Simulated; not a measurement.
# V_O (site 1) in CaAl2SiO6 (C2), charge +2

Wanted: the geometry of V_O (site 1) at charge +2 in CaAl2SiO6 (C2), and the states that it brings. We take a cell of 80 host atoms with 1 O taken out.

Main program and level: unnamed code; plane-wave PAW DFT, PBEsol; relaxation and single points of a defect supercell at fixed charge in a uniform background.

## (1) The starting structure

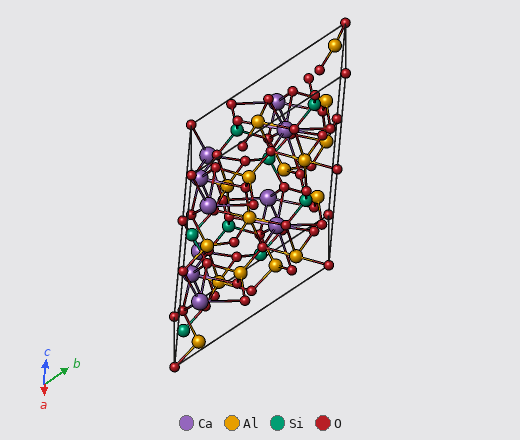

The cell as given, slightly off an axis (calcium purple, aluminium orange, silicon teal, oxygen red). Bonds to atoms that aren't drawn are left out. Some periodic images of atoms are drawn too.

The cell holds 79 atoms: 8 Ca, 16 Al, 8 Si and 47 O. Cell: a = 10.110 Å, b = 9.623 Å, c = 12.923 Å, α = 50.7°, β = 62.5°, γ = 81.8°. It derives from CaAl2SiO6 (space group C2). Nearest the centre at fractional (0.342, 0.521, 0.574): Al10 at 1.76 Å, Al22 at 1.89 Å, Al20 at 1.98 Å, Ca1 at 2.37 Å, O57 at 2.51 Å, O46 at 2.63 Å, O61 at 2.70 Å, O51 at 2.72 Å. The cell carries charge +2.

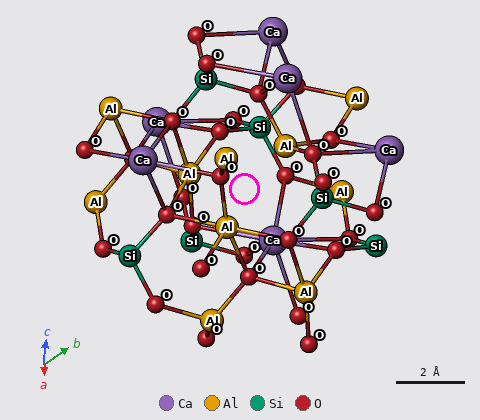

The atoms within 5 Å of the centre. A ring marks the centre wherever it is empty.

The host's dielectric constants go in as inputs: principal values (3.15, 3.19, 3.29) for the electrons alone, (9.52, 8.94, 9.96) with the ions, from a response run on this crystal (DFPT, PBEsol) at that run's own cell.

The cell's shortest repeat is 9.6 Å.

## (2) Geometry, PBEsol

Each atom starts 0.05 Å or so off its site in a random direction. Forces are taken at one point at (¼, ¼, ¼). The cell holds 2 electrons fewer than the neutral one, with a uniform background that keeps it neutral on the whole.

Input file qp2.relax/input.yaml:

```yaml
crystal:
  lattice:
    - [-1.45684104, 8.62266297, 5.07281174]
    - [8.16835368, 0.0, 5.08653488]
    - [9.62519472, 8.62266297, 0.01372314]
  atoms:
    - { symbol: Ca, position: [0.34408007, 0.65591993, 0.34408007] }
    - { symbol: Ca, position: [0.34408007, 0.65591993, 0.84408007] }
    - { symbol: Ca, position: [0.84408007, 0.15591993, 0.34408007] }
    - { symbol: Ca, position: [0.84408007, 0.15591993, 0.84408007] }
    - { symbol: Ca, position: [0.40596147, 0.09403853, 0.40596147] }
    - { symbol: Ca, position: [0.40596147, 0.09403853, 0.90596147] }
    - { symbol: Ca, position: [0.90596147, 0.59403853, 0.40596147] }
    - { symbol: Ca, position: [0.90596147, 0.59403853, 0.90596147] }
    - { symbol: Al, position: [0.28875168, 0.67362881, 0.11146309] }
    - { symbol: Al, position: [0.28875168, 0.67362881, 0.61146309] }
    - { symbol: Al, position: [0.78875168, 0.17362881, 0.11146309] }
    - { symbol: Al, position: [0.78875168, 0.17362881, 0.61146309] }
    - { symbol: Al, position: [0.11146309, 0.92615642, 0.28875168] }
    - { symbol: Al, position: [0.11146309, 0.92615642, 0.78875168] }
    - { symbol: Al, position: [0.61146309, 0.42615642, 0.28875168] }
    - { symbol: Al, position: [0.61146309, 0.42615642, 0.78875168] }
    - { symbol: Al, position: [0.04438819, 0.95561181, 0.04438819] }
    - { symbol: Al, position: [0.04438819, 0.95561181, 0.54438819] }
    - { symbol: Al, position: [0.54438819, 0.45561181, 0.04438819] }
    - { symbol: Al, position: [0.54438819, 0.45561181, 0.54438819] }
    - { symbol: Al, position: [0.20509845, 0.29490155, 0.20509845] }
    - { symbol: Al, position: [0.20509845, 0.29490155, 0.70509845] }
    - { symbol: Al, position: [0.70509845, 0.79490155, 0.20509845] }
    - { symbol: Al, position: [0.70509845, 0.79490155, 0.70509845] }
    - { symbol: Si, position: [0.45995899, 0.07301229, 0.13629633] }
    - { symbol: Si, position: [0.45995899, 0.07301229, 0.63629633] }
    - { symbol: Si, position: [0.95995899, 0.57301229, 0.13629633] }
    - { symbol: Si, position: [0.95995899, 0.57301229, 0.63629633] }
    - { symbol: Si, position: [0.13629633, 0.33073239, 0.45995899] }
    - { symbol: Si, position: [0.13629633, 0.33073239, 0.95995899] }
    - { symbol: Si, position: [0.63629633, 0.83073239, 0.45995899] }
    - { symbol: Si, position: [0.63629633, 0.83073239, 0.95995899] }
    - { symbol: O, position: [0.34225747, 0.52111072, 0.074225] }
    - { symbol: O, position: [0.34225747, 0.52111072, 0.574225] }
    - { symbol: O, position: [0.84225747, 0.02111072, 0.074225] }
    - { symbol: O, position: [0.84225747, 0.02111072, 0.574225] }
    - { symbol: O, position: [0.21563024, 0.85939904, 0.01263159] }
    - { symbol: O, position: [0.21563024, 0.85939904, 0.51263159] }
    - { symbol: O, position: [0.71563024, 0.35939904, 0.01263159] }
    - { symbol: O, position: [0.71563024, 0.35939904, 0.51263159] }
    - { symbol: O, position: [0.17532532, 0.54854962, 0.30954356] }
    - { symbol: O, position: [0.17532532, 0.54854962, 0.80954356] }
    - { symbol: O, position: [0.67532532, 0.04854962, 0.30954356] }
    - { symbol: O, position: [0.67532532, 0.04854962, 0.80954356] }
    - { symbol: O, position: [0.074225, 0.06240681, 0.34225747] }
    - { symbol: O, position: [0.074225, 0.06240681, 0.84225747] }
    - { symbol: O, position: [0.574225, 0.56240681, 0.34225747] }
    - { symbol: O, position: [0.574225, 0.56240681, 0.84225747] }
    - { symbol: O, position: [0.01263159, 0.91233913, 0.21563024] }
    - { symbol: O, position: [0.01263159, 0.91233913, 0.71563024] }
    - { symbol: O, position: [0.51263159, 0.41233913, 0.21563024] }
    - { symbol: O, position: [0.51263159, 0.41233913, 0.71563024] }
    - { symbol: O, position: [0.30954356, 0.9665815, 0.17532532] }
    - { symbol: O, position: [0.30954356, 0.9665815, 0.67532532] }
    - { symbol: O, position: [0.80954356, 0.4665815, 0.17532532] }
    - { symbol: O, position: [0.80954356, 0.4665815, 0.67532532] }
    - { symbol: O, position: [0.40626962, 0.211244, 0.17608095] }
    - { symbol: O, position: [0.40626962, 0.211244, 0.67608095] }
    - { symbol: O, position: [0.90626962, 0.711244, 0.17608095] }
    - { symbol: O, position: [0.90626962, 0.711244, 0.67608095] }
    - { symbol: O, position: [0.03524197, 0.40859294, 0.23051285] }
    - { symbol: O, position: [0.03524197, 0.40859294, 0.73051285] }
    - { symbol: O, position: [0.53524197, 0.90859294, 0.23051285] }
    - { symbol: O, position: [0.53524197, 0.90859294, 0.73051285] }
    - { symbol: O, position: [0.07278592, 0.69155095, 0.45349775] }
    - { symbol: O, position: [0.07278592, 0.69155095, 0.95349775] }
    - { symbol: O, position: [0.57278592, 0.19155095, 0.45349775] }
    - { symbol: O, position: [0.57278592, 0.19155095, 0.95349775] }
    - { symbol: O, position: [0.17608095, 0.20640544, 0.40626962] }
    - { symbol: O, position: [0.17608095, 0.20640544, 0.90626962] }
    - { symbol: O, position: [0.67608095, 0.70640544, 0.40626962] }
    - { symbol: O, position: [0.67608095, 0.70640544, 0.90626962] }
    - { symbol: O, position: [0.23051285, 0.32565224, 0.03524197] }
    - { symbol: O, position: [0.23051285, 0.32565224, 0.53524197] }
    - { symbol: O, position: [0.73051285, 0.82565224, 0.03524197] }
    - { symbol: O, position: [0.73051285, 0.82565224, 0.53524197] }
    - { symbol: O, position: [0.45349775, 0.78216538, 0.07278592] }
    - { symbol: O, position: [0.45349775, 0.78216538, 0.57278592] }
    - { symbol: O, position: [0.95349775, 0.28216538, 0.07278592] }
    - { symbol: O, position: [0.95349775, 0.28216538, 0.57278592] }
  supercell: [1, 1, 1]
  defects: [{ vacancy: 33 }]
total_charge: 2
basis:
  ecutwfc: 420
  xc_grid: 2
hamiltonian:
  xc: pbesol
  pseudopotentials: { kind: paw, paw: { folder: soft_1 }, xc_functional: pbe }
kpoints:
  mp_grid: { grid: [1, 1, 1], shift: [0.25, 0.25, 0.25] }
scf:
  occupations: { method: fixed }
  max_iter: 80
output:
  forces: true
  charged_corrections:
    epsilon: [[3.17, 0.0, 0.05], [0.0, 3.19, 0.0], [0.05, 0.0, 3.27]]
    static_epsilon: [9.52, 8.94, 9.96]
relax:
  f_tol: 0.02
  max_steps: 80
  random_displacement: { amplitude: 0.05, seed: 7708 }
checkpoint:
  write: "../qp2.relax.run"
  compress: false
  write_wavefunctions: true
  write_every: 100000
```

Command:

```console
> dft run input.yaml --threads 4 --pin off --max-ram 7536MiB --backend cpu --events-out ev --progress --plain --runs-dir out
```

Numbers of over 12 decimals in the logs are rounded to 6 here.

Log:

```text
[... repeated set-up lines and file paths are left out, and long positions are rounded to six places ...]
Engine: dft, aarch64-unknown-linux-gnu
Pseudopotentials: kind: paw
Pseudopotential: Ca, paw, valence charge 10, recommended cutoff 420 eV (normal), soft_1/Ca.paw
Pseudopotential: Al, paw, valence charge 3, recommended cutoff 420 eV (normal), soft_1/Al.paw
Pseudopotential: Si, paw, valence charge 4, recommended cutoff 420 eV (normal), soft_1/Si.paw
Pseudopotential: O, paw, valence charge 6, recommended cutoff 420 eV (normal), soft_1/O.paw
Functional definition: PBEsol
  exchange = pbesol_x
  correlation = pbesol_c
Crystal: 79 atoms, lattice volume = 842.379 Å³
Basis set: ecut = 420 eV, 16435 PW (Γ), exchange–correlation on 144×144×180 points (8 copies of the dense FFT grid, shifted against one another)
Bands: 299, of which v1, the nominal top of the filled ones, is band 220 counted from 1 (219 counted from 0)
Symmetry: 1 space group operations
k-points: 1
Non-local potential: Ca, projectors of the file, l = 0: 3, l = 1: 2, l = 2: 2
Non-local potential: Al, projectors of the file, l = 0: 2, l = 1: 2, l = 2: 1
Non-local potential: Si, projectors of the file, l = 0: 2, l = 1: 2, l = 2: 1
Non-local potential: O, projectors of the file, l = 0: 2, l = 1: 2, l = 2: 1
PAW form: soft (Blöchl's): semilocal exchange-correlation on the pseudo side does not see the compensation charge
PAW frozen core: Ca, regenerated for the run's functional, and the local potential with it (the file was generated under x = pbe(κ = 0.804, μ = 0.219515), c = pbe(β = 0.066725))
PAW frozen core: Al, regenerated for the run's functional, and the local potential with it (the file was generated under x = pbe(κ = 0.804, μ = 0.219515), c = pbe(β = 0.066725))
PAW frozen core: Si, regenerated for the run's functional, and the local potential with it (the file was generated under x = pbe(κ = 0.804, μ = 0.219515), c = pbe(β = 0.066725))
PAW frozen core: O, regenerated for the run's functional, and the local potential with it (the file was generated under x = pbe(κ = 0.804, μ = 0.219515), c = pbe(β = 0.066725))
PAW one-centre angular grid: Ca, 110 points (default); XC on 64 Gauss nodes
PAW one-centre angular grid: Al, 110 points (default); XC on 64 Gauss nodes
PAW one-centre angular grid: Si, 110 points (default); XC on 64 Gauss nodes
PAW one-centre angular grid: O, 110 points (default); XC on 64 Gauss nodes
Initial density: superposition of atomic densities (chi_scale 0.1, normalization cell, long waves kept (reshape's long-wave potential 0.24 eV rms))
Initial wavefunctions: pseudopotential atomic-orbital guess
Functional: x = pbesol(κ = 0.804, μ = 0.123457), c = pbesol(β = 0.046)
SCF iter   1: F=—  HF=-54249.935061 eV  |F-HF|=—  |Δ(HF+E_count)|=         —  Δρ=1.00e-1  dr2=1.23e2  ethr=3.10e-3  ⟨swp⟩=8.0  Hψ=953  notcnv=0  defer=77
preconditioner: auto → Resta (q_TF=auto, 2.448 Å⁻¹)  ε∞=3.4  [insulator: Δε(μ)=2.492 eV  Ē_g=17.039 eV  n_scr=194 (ndim 8)  ℏωp=26.3 eV  f_vac=0.000  ε∞_Penn≈3.4]
SCF iter   2: F=—  HF=-54213.906529 eV  |F-HF|=—  |Δ(HF+E_count)|=    3.60e1  Δρ=4.24e-2  dr2=2.04e1  ethr=3.10e-3  ⟨swp⟩=6.0  Hψ=543  notcnv=0  defer=76
SCF iter   3: F=—  HF=-54207.775181 eV  |F-HF|=—  |Δ(HF+E_count)|=    6.13e0  Δρ=2.25e-2  dr2=7.11e0  ethr=3.10e-3  ⟨swp⟩=5.0  Hψ=538  notcnv=0  defer=77
SCF iter   4: F=—  HF=-54208.733789 eV  |F-HF|=—  |Δ(HF+E_count)|=   9.59e-1  Δρ=2.38e-2  dr2=5.64e0  ethr=1.62e-3  ⟨swp⟩=5.0  Hψ=415  notcnv=0  defer=77
SCF iter   5: F=—  HF=-54207.563682 eV  |F-HF|=—  |Δ(HF+E_count)|=    1.17e0  Δρ=8.92e-3  dr2=1.19e0  ethr=1.28e-3  ⟨swp⟩=3.0  Hψ=466  notcnv=0  defer=77
SCF iter   6: F=—  HF=-54207.347406 eV  |F-HF|=—  |Δ(HF+E_count)|=   2.16e-1  Δρ=4.44e-3  dr2=2.57e-1  ethr=2.70e-4  ⟨swp⟩=4.0  Hψ=372  notcnv=0  defer=77
SCF iter   7: F=—  HF=-54207.320198 eV  |F-HF|=—  |Δ(HF+E_count)|=   2.72e-2  Δρ=3.77e-3  dr2=1.74e-1  ethr=5.84e-5  ⟨swp⟩=2.0  Hψ=455  notcnv=0  defer=77
SCF iter   8: F=—  HF=-54207.294032 eV  |F-HF|=—  |Δ(HF+E_count)|=   2.62e-2  Δρ=1.12e-3  dr2=1.37e-2  ethr=3.96e-5  ⟨swp⟩=3.0  Hψ=373  notcnv=0  defer=77
SCF iter   9: F=—  HF=-54207.295592 eV  |F-HF|=—  |Δ(HF+E_count)|=   1.56e-3  Δρ=1.19e-3  dr2=2.32e-2  ethr=3.12e-6  ⟨swp⟩=2.0  Hψ=371  notcnv=0  defer=77
SCF iter  10: F=—  HF=-54207.295007 eV  |F-HF|=—  |Δ(HF+E_count)|=   5.85e-4  Δρ=1.95e-3  dr2=6.17e-2  ethr=3.12e-6  ⟨swp⟩=2.0  Hψ=454  notcnv=0  defer=77  recentre
SCF iter  11: F=—  HF=-54207.294963 eV  |F-HF|=—  |Δ(HF+E_count)|=   4.38e-5  Δρ=9.87e-4  dr2=1.68e-2  ethr=3.12e-6  ⟨swp⟩=3.0  Hψ=372  notcnv=0  defer=77
SCF iter  12: F=—  HF=-54207.293929 eV  |F-HF|=—  |Δ(HF+E_count)|=   1.03e-3  Δρ=5.97e-4  dr2=5.95e-3  ethr=3.12e-6  ⟨swp⟩=1.0  Hψ=224  notcnv=0  defer=77
SCF iter  13: F=—  HF=-54207.293574 eV  |F-HF|=—  |Δ(HF+E_count)|=   3.56e-4  Δρ=2.32e-4  dr2=1.00e-3  ethr=1.35e-6  ⟨swp⟩=2.0  Hψ=225  notcnv=0  defer=76
SCF iter  14: F=—  HF=-54207.293556 eV  |F-HF|=—  |Δ(HF+E_count)|=   1.74e-5  Δρ=2.05e-4  dr2=7.39e-4  ethr=2.27e-7  ⟨swp⟩=2.0  Hψ=233  notcnv=0  defer=76
SCF iter  15: F=—  HF=-54207.293530 eV  |F-HF|=—  |Δ(HF+E_count)|=   2.67e-5  Δρ=5.89e-5  dr2=5.75e-5  ethr=1.68e-7  ⟨swp⟩=1.0  Hψ=224  notcnv=0  defer=76
SCF iter  16: F=-54207.293524 eV  HF=-54207.293527 eV  |F-HF|=3.01e-6  |Δ(HF+E_count)|=   2.28e-6  Δρ=1.48e-5  dr2=3.64e-6  ethr=2.27e-9  ⟨swp⟩=3.0  Hψ=700  notcnv=0
SCF 1 converged in 16 iterations: F = -54207.293524 eV  dr2 = 3.64e-6
  greatest PAW one-centre occupation: 0.995 electrons in one spin orbital (limit 2), on the Ca atom at site 3 (counted from 0), in its partial waves of l = 0
relax step   1: F+E_penalty+E_count = -54207.29352446 eV  Δ(F+E_penalty+E_count) = +0.000e0 eV  max|allowed force component| = 3.459e0 eV/Å  Δτ_max = 0.0000 Å  (16 SCF iters, dr2 threshold 1.00e-5 eV, accepted)
[... the SCF cycles and remarks between the steps are left out from here to the last step ...]
relax step   2: F+E_penalty+E_count = -54209.98766796 eV  Δ(F+E_penalty+E_count) = -2.694e0 eV  max|allowed force component| = 2.401e0 eV/Å  Δτ_max = 0.1949 Å  (7 SCF iters, dr2 threshold 1.00e-4 eV, accepted)
relax step   3: F+E_penalty+E_count = -54211.47579250 eV  Δ(F+E_penalty+E_count) = -1.488e0 eV  max|allowed force component| = 9.111e-1 eV/Å  Δτ_max = 0.1985 Å  (6 SCF iters, dr2 threshold 1.00e-4 eV, accepted)
relax step   4: F+E_penalty+E_count = -54211.81048009 eV  Δ(F+E_penalty+E_count) = -3.347e-1 eV  max|allowed force component| = 3.491e-1 eV/Å  Δτ_max = 0.2000 Å  (6 SCF iters, dr2 threshold 1.00e-4 eV, accepted)
relax step   5: F+E_penalty+E_count = -54211.94116994 eV  Δ(F+E_penalty+E_count) = -1.307e-1 eV  max|allowed force component| = 4.384e-1 eV/Å  Δτ_max = 0.2000 Å  (7 SCF iters, dr2 threshold 1.75e-5 eV, accepted)
relax step   6: F+E_penalty+E_count = -54212.08706726 eV  Δ(F+E_penalty+E_count) = -1.459e-1 eV  max|allowed force component| = 4.869e-1 eV/Å  Δτ_max = 0.1951 Å  (6 SCF iters, dr2 threshold 2.82e-5 eV, accepted)
relax step   7: F+E_penalty+E_count = -54212.23571133 eV  Δ(F+E_penalty+E_count) = -1.486e-1 eV  max|allowed force component| = 5.609e-1 eV/Å  Δτ_max = 0.1951 Å  (5 SCF iters, dr2 threshold 1.00e-4 eV, accepted)
relax step   8: F+E_penalty+E_count = -54212.16669290 eV  Δ(F+E_penalty+E_count) = +6.902e-2 eV  max|allowed force component| = 1.751e0 eV/Å  Δτ_max = 0.1951 Å  (6 SCF iters, dr2 threshold 1.00e-4 eV, rejected (line search))
relax step   9: F+E_penalty+E_count = -54212.36089273 eV  Δ(F+E_penalty+E_count) = -1.252e-1 eV  max|allowed force component| = 2.271e-1 eV/Å  Δτ_max = 0.0975 Å  (8 SCF iters, accepted)
relax step  10: F+E_penalty+E_count = -54212.37896694 eV  Δ(F+E_penalty+E_count) = -1.807e-2 eV  max|allowed force component| = 3.890e-2 eV/Å  Δτ_max = 0.0538 Å  (6 SCF iters, dr2 threshold 8.46e-6 eV, accepted)
SCF iter   1: F=—  HF=-54212.381317 eV  |F-HF|=—  |Δ(HF+E_count)|=         —  Δρ=6.21e-4  dr2=3.54e-3  ethr=6.50e-6  ⟨swp⟩=5.0  Hψ=771  notcnv=0  defer=77
SCF iter   2: F=—  HF=-54212.380378 eV  |F-HF|=—  |Δ(HF+E_count)|=   9.39e-4  Δρ=2.99e-4  dr2=7.90e-4  ethr=8.04e-7  ⟨swp⟩=2.0  Hψ=519  notcnv=0  defer=77
SCF iter   3: F=—  HF=-54212.380178 eV  |F-HF|=—  |Δ(HF+E_count)|=   2.00e-4  Δρ=1.18e-4  dr2=1.02e-4  ethr=1.80e-7  ⟨swp⟩=2.0  Hψ=439  notcnv=0  defer=77
SCF iter   4: F=—  HF=-54212.380142 eV  |F-HF|=—  |Δ(HF+E_count)|=   3.60e-5  Δρ=3.66e-5  dr2=9.47e-6  ethr=2.33e-8  ⟨swp⟩=2.0  Hψ=375  notcnv=0  defer=72
SCF iter   5: F=—  HF=-54212.380133 eV  |F-HF|=—  |Δ(HF+E_count)|=   8.71e-6  Δρ=1.02e-5  dr2=7.18e-7  ethr=2.15e-9  ⟨swp⟩=2.0  Hψ=375  notcnv=0  defer=72
SCF iter   6: F=—  HF=-54212.380133 eV  |F-HF|=—  |Δ(HF+E_count)|=   2.27e-7  Δρ=6.05e-6  dr2=2.33e-7  ethr=2.27e-11  ⟨swp⟩=4.0  Hψ=917  notcnv=0
SCF iter   7: F=-54212.380133 eV  HF=-54212.380133 eV  |F-HF|=4.96e-9  |Δ(HF+E_count)|=   2.21e-8  Δρ=1.11e-6  dr2=9.39e-9  ethr=2.27e-11  ⟨swp⟩=4.0  Hψ=876  notcnv=0
SCF 11 converged in 7 iterations: F = -54212.380133 eV  dr2 = 9.39e-9
relax step  11: F+E_penalty+E_count = -54212.38013340 eV  Δ(F+E_penalty+E_count) = -1.166e-3 eV  max|allowed force component| = 1.254e-2 eV/Å  Δτ_max = 0.0068 Å  (7 SCF iters, accepted)
NSCF: frozen V_eff on 1 k-points
the band table was solved once a step of the walk had ended and its energy, with any forces and stress, was formed, with the checks that follow a solve (1441 applications of the Hamiltonian). They found nothing against the state; [...]
SCF converged after 7 iterations
Free energy (F): -54212.380133 eV
Harris-Foulkes:  -54212.380133 eV  (|F-HF|=4.96e-9)
Internal energy: -54212.380133 eV  (E = F + TS)
E sigma→0 (E₀):  -54212.380133 eV
Fermi energy:    6.748620 eV
--- Per-component energies (eV) ---
  E_band       = -1098.203525
  E_kinetic    = 10818.911073
  E_local      = -22364.049676  (includes V_loc(G=0)·N_el)
  E_nonlocal   = 3530.327294
  E_hartree    = 8035.620390
  E_xc         = -5426.242874
  E_vxc        = -6440.094708  (∫ρ·V_xc dr)
  E_paw        = -25442.290693  (= ΣΔE_a)
  E_vpaw       = -2714.574914  (= ΣTr[D̂ρ^β])
  E_aug_tail   = 0.037424  (compensation charges beyond the density's cutoff)
  E_ewald      = -23367.860670
  E_core_change = 3.167598  (= ΣΔE_core)
  E_smearing   = -0.000000  (= −TS)
  E_closure    = -0.000000  (closes the sum)
  E_deformation_potential = 33.490015  (in the stress; not in F)
  Σ components = -54212.380133   (vs F -54212.380133, Δ=0.00e0)
--- Forces (eV/Å), atoms counted from 1 ---
  atom   1  Ca     0.00195993    -0.00358716    -0.00435432
  atom   2  Ca    -0.00118896     0.00575455     0.00036714
  [... 7 atoms left out ...]
  atom  10  Al     0.00215298    -0.00152854     0.01069940
  [... 9 atoms left out ...]
  atom  20  Al     0.00489301     0.00231869    -0.01000421
  [... 1 atom left out ...]
  atom  22  Al    -0.00398242     0.00979144    -0.00922764
  [... 23 atoms left out ...]
  atom  46  O      0.00144765     0.00208608     0.00146014
  [... 4 atoms left out ...]
  atom  51  O     -0.00315509    -0.00364311     0.00164418
  [... 5 atoms left out ...]
  atom  57  O      0.00251276    -0.00294103     0.00236442
  [... 3 atoms left out ...]
  atom  61  O      0.00079039     0.00061745    -0.00123181
  [... 11 atoms left out ...]
  atom  73  O     -0.00203089     0.00275836    -0.00091552
  [... 3 atoms left out ...]
  atom  77  O      0.00129407     0.00091397    -0.00187502
  [... 2 atoms left out ...]
  max |Σ_I F_I| component: 6.59e-5 eV/Å
--- Charged-cell corrections in eV (Makov–Payne, q = +2.000 e, ε = [9.520, 8.940, 9.960]) ---
  F (periodic)     = -54212.380133  (uncorrected; the corrections below are reported, never added to it)
  E_corr1          = +0.924754  (monopole, q²α_M/2ε̄L, of the cell on which ε is isotropic)
  F Makov-Payne    = -54211.455379  (F + E_corr1; no measured alignment; for a localised charge, not one spread in a band: unchecked)
  no potential alignment in this run, which stands beside a crystal: run the host's input off dft write-host-input, and read the two finished runs by dft place-levels (neither reads a slab, a wire or a sheet, whose cell leaves a vacuum)
--- Band table (eV) ---
  k-point 0: bands = ["-31.2946", "-30.9980", "-30.9085", "-30.8985", [... 291 left out ...] "16.6598", "16.7348", "16.7724", "16.8574"]
--- Relaxed structure (11 steps of the walk, 10 accepted, 0 SCFs on fresh bases) ---
  F+E_penalty+E_count = -54212.38013340 eV   max|allowed force component| = 1.254e-2 eV/Å
  atoms:
    - { symbol: Ca, position: [0.341777, 0.668372, 0.327984] }
    - { symbol: Ca, position: [0.343825, 0.648778, 0.846002] }
    [... 7 atoms left out ...]
    - { symbol: Al, position: [0.253648, 0.675427, 0.626487] }
    [... 9 atoms left out ...]
    - { symbol: Al, position: [0.584812, 0.447005, 0.534158] }
    [... 1 atom left out ...]
    - { symbol: Al, position: [0.207421, 0.273019, 0.709414] }
    [... 23 atoms left out ...]
    - { symbol: O, position: [0.560106, 0.554597, 0.360955] }
    [... 4 atoms left out ...]
    - { symbol: O, position: [0.548783, 0.410169, 0.700814] }
    [... 5 atoms left out ...]
    - { symbol: O, position: [0.408761, 0.227532, 0.668012] }
    [... 3 atoms left out ...]
    - { symbol: O, position: [0.146072, 0.503171, 0.647167] }
    [... 11 atoms left out ...]
    - { symbol: O, position: [0.235529, 0.333179, 0.531589] }
    [... 3 atoms left out ...]
    - { symbol: O, position: [0.440715, 0.744302, 0.578580] }
    [... 2 atoms left out ...]
```

Run time: 3.9 min. Hardware: 4 threads of Arm Neoverse N1, shared host; peak memory 1.7 GiB; 15 min of CPU time.

[end of part 1 of 2]

[Logs are printed without paths, hosts, clocks, repeated set-up lines and the standing remarks that a program may print on its own settings, such as how far it seeks lower states.]

[Hosts, paths, dates, database ids (printed as entryN), source tags and the programs' standing remarks are cut or masked in the printed files.]

[A defect's name tells the site on which it was built; relaxed atoms can leave that site.]

[For some hosts the program warned that the k-mesh of the response run may be too coarse for force constants and the static dielectric constant; such warnings are not shown here.]
